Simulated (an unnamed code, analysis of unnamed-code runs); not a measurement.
# V_Ta (site 1) in monolayer Ta3SBr7: energy, spin and levels, part 2 of 3

Question: what does V_Ta (site 1) cost in monolayer Ta3SBr7, which spin state does it take, and where do its states lie against the vacuum level? Model: a cell of 44 host atoms with 1 Ta taken out, with vacuum above and below.

unnamed code; plane-wave PAW DFT, PBE; supercells relaxed in a periodic cell with vacuum, the primitive cell and the final single points with the Coulomb interaction cut along the normal.

So far. Step 4 (Band edges against the vacuum level): The band edges were searched for over the zone, on the density of this mesh. The valence top lies 5.12 eV and the conduction bottom 4.25 eV below the vacuum level: a gap of 0.87 eV.

## (5) Relaxing the neutral defect

Level of this step: plane-wave PAW DFT, PBE, fully periodic cell with vacuum; relaxation of a defect in a monolayer at fixed charge, a uniform background where charged (unnamed code).

Atoms start from random displacements, so no symmetry is imposed. The relaxation runs in a plain periodic cell, 17 Å high against 34 Å with the cut-off, with 14 Å between the perfect sheet and its image; that is cheaper, but a defect with a dipole feels the field of its images there. The electron count is odd, and the moment is held at 1 μB.

File q0_M1.relax/input.yaml:

```yaml
crystal:
  lattice:
    - [14.306939, -5.8e-07, 0.0]
    - [-7.153469, 12.39089527, 0.0]
    - [0.0, 0.0, 17.0]
  atoms:
    - { symbol: Ta, position: [0.49956967, -0.00086066, 0.49946587] }
    - { symbol: Ta, position: [-0.0004343, 0.20041023, 0.49945509] }
    - { symbol: Ta, position: [0.20084452, 0.20041023, 0.49945509] }
    - { symbol: S, position: [0.0666679, 0.1333358, 0.60199346] }
    - { symbol: Br, position: [0.39998866, 0.29997732, 0.41716818] }
    - { symbol: Br, position: [0.31588155, 0.1317631, 0.58260973] }
    - { symbol: Br, position: [0.15048367, 0.30096733, 0.39800654] }
    - { symbol: Br, position: [0.06825042, 0.38411914, 0.58258821] }
    - { symbol: Br, position: [0.31586872, 0.38411914, 0.58258821] }
    - { symbol: Br, position: [0.15049958, 0.04946423, 0.39803896] }
    - { symbol: Br, position: [0.39896466, 0.04946423, 0.39803896] }
    - { symbol: Ta, position: [-0.0004343, 0.70041023, 0.49945509] }
    - { symbol: Ta, position: [0.20084452, 0.70041023, 0.49945509] }
    - { symbol: S, position: [0.0666679, 0.6333358, 0.60199346] }
    - { symbol: Br, position: [0.39998866, 0.79997732, 0.41716818] }
    - { symbol: Br, position: [0.31588155, 0.6317631, 0.58260973] }
    - { symbol: Br, position: [0.15048367, 0.80096733, 0.39800654] }
    - { symbol: Br, position: [0.06825042, 0.88411914, 0.58258821] }
    - { symbol: Br, position: [0.31586872, 0.88411914, 0.58258821] }
    - { symbol: Br, position: [0.15049958, 0.54946423, 0.39803896] }
    - { symbol: Br, position: [0.39896466, 0.54946423, 0.39803896] }
    - { symbol: Ta, position: [0.99956967, -0.00086066, 0.49946587] }
    - { symbol: Ta, position: [0.4995657, 0.20041023, 0.49945509] }
    - { symbol: Ta, position: [0.70084452, 0.20041023, 0.49945509] }
    - { symbol: S, position: [0.5666679, 0.1333358, 0.60199346] }
    - { symbol: Br, position: [0.89998866, 0.29997732, 0.41716818] }
    - { symbol: Br, position: [0.81588155, 0.1317631, 0.58260973] }
    - { symbol: Br, position: [0.65048367, 0.30096733, 0.39800654] }
    - { symbol: Br, position: [0.56825042, 0.38411914, 0.58258821] }
    - { symbol: Br, position: [0.81586872, 0.38411914, 0.58258821] }
    - { symbol: Br, position: [0.65049958, 0.04946423, 0.39803896] }
    - { symbol: Br, position: [0.89896466, 0.04946423, 0.39803896] }
    - { symbol: Ta, position: [0.99956967, 0.49913934, 0.49946587] }
    - { symbol: Ta, position: [0.4995657, 0.70041023, 0.49945509] }
    - { symbol: Ta, position: [0.70084452, 0.70041023, 0.49945509] }
    - { symbol: S, position: [0.5666679, 0.6333358, 0.60199346] }
    - { symbol: Br, position: [0.89998866, 0.79997732, 0.41716818] }
    - { symbol: Br, position: [0.81588155, 0.6317631, 0.58260973] }
    - { symbol: Br, position: [0.65048367, 0.80096733, 0.39800654] }
    - { symbol: Br, position: [0.56825042, 0.88411914, 0.58258821] }
    - { symbol: Br, position: [0.81586872, 0.88411914, 0.58258821] }
    - { symbol: Br, position: [0.65049958, 0.54946423, 0.39803896] }
    - { symbol: Br, position: [0.89896466, 0.54946423, 0.39803896] }
basis:
  ecutwfc: 420
  xc_grid: 2
hamiltonian:
  xc: pbe
kpoints:
  mp_grid: { grid: [1, 1, 1] }
magnetization:
  spin_polarized: true
  initial_magnetization: 1
  spin_locking: { lock_magnetization: hard }
scf:
  occupations: { method: fixed }
  max_iter: 60
output:
  forces: true
relax:
  f_tol: 0.03
  max_steps: 80
  random_displacement: { amplitude: 0.08, seed: 671 }
```

The run is started by

```bash
$ dft run input.yaml --threads 4 --pin off --max-ram 10362MiB --backend cpu --events-out ev --progress --plain --runs-dir out
```

Numbers of over 12 decimals in the logs are rounded to 6 here.

Log:

```text
[...]
Crystal: 43 atoms, lattice volume = 3013.688 Å³
Basis set: ecut = 420 eV, 58851 PW (Γ), exchange–correlation on 192×192×240 points (8 copies of the dense FFT grid, shifted against one another)
Bands: 225, of which v1, the nominal top of the filled ones, is band 182 counted from 1 (181 counted from 0)
Symmetry: 1 space group operations
k-points: 1
[...]
Starting moments: Σ|m| = 1 μB on 43 of 43 sites
[...]
SCF iter   1: F=—  HF=-190836.790374 eV  |F-HF|=—  |Δ(HF+E_count)|=         —  Δρ=1.19e-2 (↑1.12e-2 ↓1.19e-2)  dr2=3.65e1  dr2_m=1.04e-1  M=1.000 μB ∫|m|=1.028 μB  β_m=0.30  ethr=3.10e-3  ⟨swp⟩=6.0  Hψ=1702  notcnv=0  defer=78
[...]
spin=Collinear: Resta preconditioning applied to the charge; magnetization (m = ρ↑ − ρ↓) channel mixes plain (no charge-response kernel on spin).
SCF iter   2: F=—  HF=-190831.087401 eV  |F-HF|=—  |Δ(HF+E_count)|=    5.70e0  Δρ=7.80e-3 (↑7.69e-3 ↓7.80e-3)  dr2=1.94e1  dr2_m=3.54e-2  M=1.000 μB ∫|m|=1.126 μB  β_m=0.33  ethr=3.10e-3  ⟨swp⟩=3.5  Hψ=729  notcnv=0  defer=82
[...]
SCF iter  23: F=-190828.983087 eV  HF=-190828.983087 eV  |F-HF|=2.86e-7  |Δ(HF+E_count)|=   2.95e-8  Δρ=1.95e-6 (↑1.43e-6 ↓1.95e-6)  dr2=4.31e-7  dr2_m=4.92e-8  M=1.000 μB ∫|m|=1.207 μB  ethr=9.25e-10  ⟨swp⟩=2.0  Hψ=821  notcnv=0
SCF 1 converged in 23 iterations: F = -190828.983087 eV  dr2 = 4.31e-7
[...]
relax step   1: F+E_penalty+E_count = -190828.98308698 eV  Δ(F+E_penalty+E_count) = +0.000e0 eV  max|allowed force component| = 2.810e0 eV/Å  Δτ_max = 0.0000 Å  (23 SCF iters, dr2 threshold 2.25e-5 eV, accepted)
[...]
relax step   2: F+E_penalty+E_count = -190830.65405306 eV  Δ(F+E_penalty+E_count) = -1.671e0 eV  max|allowed force component| = 7.571e-1 eV/Å  Δτ_max = 0.1948 Å  (16 SCF iters, dr2 threshold 1.00e-4 eV, accepted)
relax step   3: F+E_penalty+E_count = -190830.90326225 eV  Δ(F+E_penalty+E_count) = -2.492e-1 eV  max|allowed force component| = 3.053e-1 eV/Å  Δτ_max = 0.2000 Å  (14 SCF iters, dr2 threshold 3.58e-5 eV, accepted)
relax step   4: F+E_penalty+E_count = -190830.98163693 eV  Δ(F+E_penalty+E_count) = -7.837e-2 eV  max|allowed force component| = 1.071e-1 eV/Å  Δτ_max = 0.2000 Å  (16 SCF iters, dr2 threshold 6.77e-6 eV, accepted)
relax step   5: F+E_penalty+E_count = -190830.98119497 eV  Δ(F+E_penalty+E_count) = +4.420e-4 eV  max|allowed force component| = 1.697e-1 eV/Å  Δτ_max = 0.1904 Å  (16 SCF iters, dr2 threshold 1.41e-6 eV, rejected (line search))
relax step   6: F+E_penalty+E_count = -190830.99555097 eV  Δ(F+E_penalty+E_count) = -1.391e-2 eV  max|allowed force component| = 4.283e-2 eV/Å  Δτ_max = 0.0882 Å  (17 SCF iters, accepted)
relax step   7: F+E_penalty+E_count = -190830.99783008 eV  Δ(F+E_penalty+E_count) = -2.279e-3 eV  max|allowed force component| = 2.586e-2 eV/Å  Δτ_max = 0.0353 Å  (15 SCF iters, accepted)
relax step   8: F+E_penalty+E_count = -190830.99952685 eV  Δ(F+E_penalty+E_count) = -1.697e-3 eV  max|allowed force component| = 2.758e-2 eV/Å  Δτ_max = 0.0340 Å  (16 SCF iters, accepted)
[...]
relax step   9: F+E_penalty+E_count = -190831.00021091 eV  Δ(F+E_penalty+E_count) = -6.841e-4 eV  max|allowed force component| = 2.312e-2 eV/Å  Δτ_max = 0.0335 Å  (16 SCF iters, accepted)
SCF converged after 16 iterations
Stability checked in part: among states of this total moment the steps that led to this state did not find it unstable. No probe was made; neither looks for a lower state of another moment (fixed_total_moment; see scf.lower_state_search)
Magnetization: 1.0000 μB (182.0000 up, 181.0000 down)
Absolute magnetization: 1.2070 μB (∫|ρ↑−ρ↓|, with the PAW one-centre terms)
[...]
Per-site moments (μB) at R_I (Å): [(0.105933, 0.987764), (0.020976, 1.003663), (0.081735, 1.000328), [... 40 left out ...]
Free energy (F): -190831.000211 eV
[...]
Internal energy: -190831.000211 eV  (E = F + TS)
E sigma→0 (E₀):  -190831.000211 eV
Fermi energy:    -0.555643 (↑ -0.618489, ↓ -0.555643) eV
[...]
--- Forces (eV/Å), atoms counted from 1 ---
  atom   1  Ta    -0.00413864     0.00065700     0.00248018
  atom   2  Ta     0.00471824    -0.00973205    -0.00408248
  [... 2 atoms left out ...]
  atom   5  Br    -0.00000624    -0.00641349    -0.00009516
  [... 3 atoms left out ...]
  atom   9  Br    -0.00062735    -0.00770997     0.00023578
  [... 11 atoms left out ...]
  atom  21  Br     0.00800889     0.01108595     0.00059819
  [... 7 atoms left out ...]
  atom  29  Br    -0.00095460    -0.00864069    -0.00001633
  [... 4 atoms left out ...]
  atom  34  Ta     0.02018698    -0.01366294    -0.00313414
  atom  35  Ta    -0.01427896    -0.01040647    -0.00614126
  atom  36  S     -0.00268461     0.02312453    -0.01757781
  [... 1 atom left out ...]
  atom  38  Br     0.00181677     0.00686350    -0.00427536
  atom  39  Br     0.00071014    -0.00761463     0.00506899
  [... 2 atoms left out ...]
  atom  42  Br    -0.01164617     0.01061457     0.00110141
  [... 1 atom left out ...]
  max |Σ_I F_I| component: 1.51e-5 eV/Å
--- Relaxed structure (9 steps of the walk, 8 accepted, 0 SCFs on fresh bases) ---
  F+E_penalty+E_count = -190831.00021091 eV   max|allowed force component| = 2.312e-2 eV/Å
  atoms:
    - { symbol: Ta, position: [0.500805, 0.000319, 0.497551] }
    - { symbol: Ta, position: [0.000114, 0.200473, 0.502034] }
    [... 2 atoms left out ...]
    - { symbol: Br, position: [0.400345, 0.301052, 0.433097] }
    [... 3 atoms left out ...]
    - { symbol: Br, position: [0.297817, 0.364137, 0.605291] }
    [... 11 atoms left out ...]
    - { symbol: Br, position: [0.407232, 0.565706, 0.385224] }
    [... 7 atoms left out ...]
    - { symbol: Br, position: [0.566004, 0.364118, 0.605308] }
    [... 4 atoms left out ...]
    - { symbol: Ta, position: [0.499167, 0.703911, 0.485757] }
    - { symbol: Ta, position: [0.704357, 0.703904, 0.485772] }
    - { symbol: S, position: [0.562878, 0.626106, 0.576978] }
    [... 1 atom left out ...]
    - { symbol: Br, position: [0.807841, 0.628811, 0.573481] }
    - { symbol: Br, position: [0.657516, 0.815395, 0.391635] }
    [... 2 atoms left out ...]
    - { symbol: Br, position: [0.658332, 0.565794, 0.385195] }
    [... 1 atom left out ...]
```

Run time: 9.3 min. Hardware: 4 threads of Arm Neoverse V1, shared host; peak memory 3.8 GiB.

In the next tables energies count from the displaced start, and moves from the positions in the input.

Relaxation path:

| step | energy less that of the first step (eV) | largest force component (eV/Å) |
| --- | --- | --- |
| 1 | 0.0000 | 2.8097 |
| 2 | -1.6710 | 0.7571 |
| 3 | -1.9202 | 0.3053 |
| 4 | -1.9985 | 0.1071 |
| 5 | -1.9981 | 0.1697 |
| 6 | -2.0125 | 0.0428 |
| 7 | -2.0147 | 0.0259 |
| 8 | -2.0164 | 0.0276 |
| 9 | -2.0171 | 0.0231 |

Relaxation step 5 was tried and not accepted.

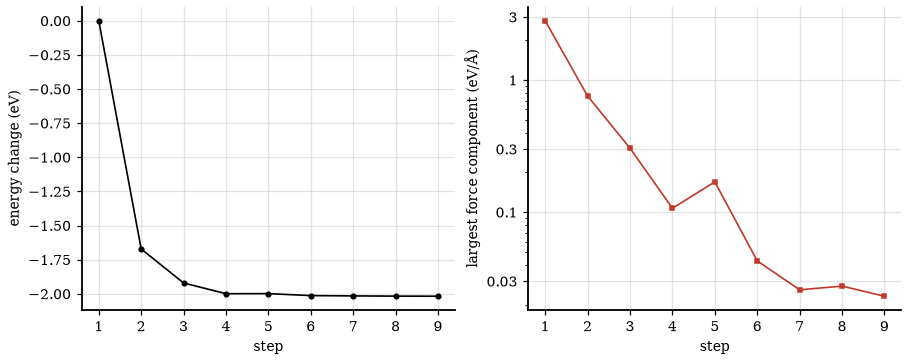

Energy and largest force along the relaxation.

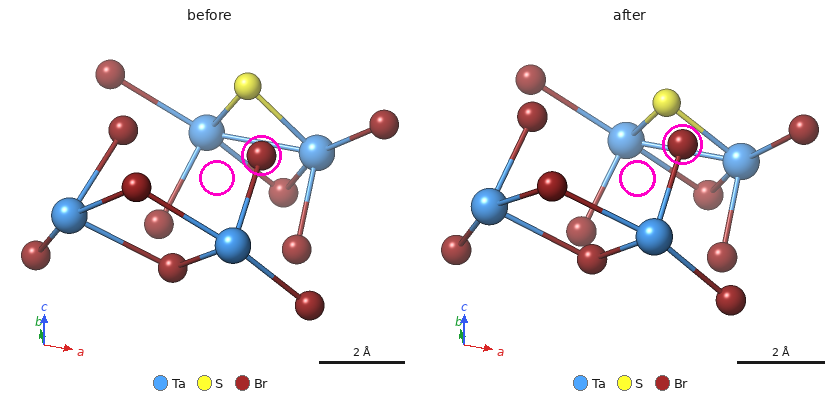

Before and after: the atoms that start within 5 Å of the centre. Br29, which moves most, is ringed if it is among them. A ring with no atom in it marks the empty centre.

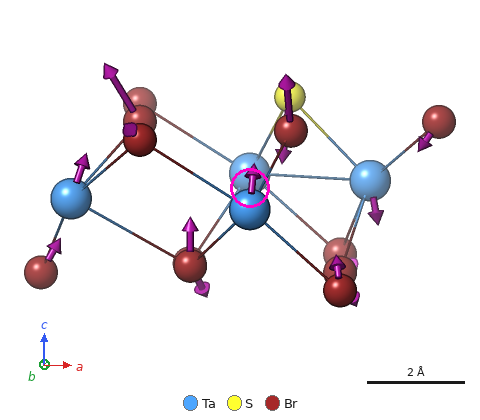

Displacements in the relaxation from the typed sites near the centre, exaggerated, the mean shift taken out; the longest in the cell stands for 0.48 Å. A ring marks the centre wherever it is empty.

The atoms that moved most (Å, from the sites as typed, ahead of the random displacement, the mean shift of all atoms taken out):

```csv
atom,dx,dy,dz,length
Br29,0.113,-0.260,0.393,0.485
Br9,-0.113,-0.259,0.393,0.484
S36,0.000,-0.101,-0.418,0.431
Br42,-0.002,0.191,-0.212,0.285
Br21,0.005,0.190,-0.211,0.284
Br5,0.000,0.002,0.278,0.278
Ta3,0.033,0.101,0.226,0.250
Ta23,-0.032,0.101,0.226,0.249
```

The atoms nearest to the centre after the run:

```csv
atom,distance (Å)
S36,2.052
Br5,2.701
Br42,2.771
Br21,2.772
Ta35,2.939
Ta34,2.942
Br29,3.116
Br9,3.118
```

With the common shift of the atoms taken out, the largest displacement is 0.48 Å, and the sheet with its defect is 0.28 Å thicker than the perfect one.

(Part 2 of 3 ends here.)

[Logs are printed without paths, hosts, clocks, repeated set-up lines and the standing remarks that a program may print on its own settings, such as how far it seeks lower states.]

[Hosts, paths, dates, database ids (printed as entryN), source tags and the programs' standing remarks are cut or masked in the printed files.]

[Maps of the electrostatic potential energy from the unnamed code leave out the sawtooth potential of an applied field or a dipole correction, so their vacuum need not be flat.]
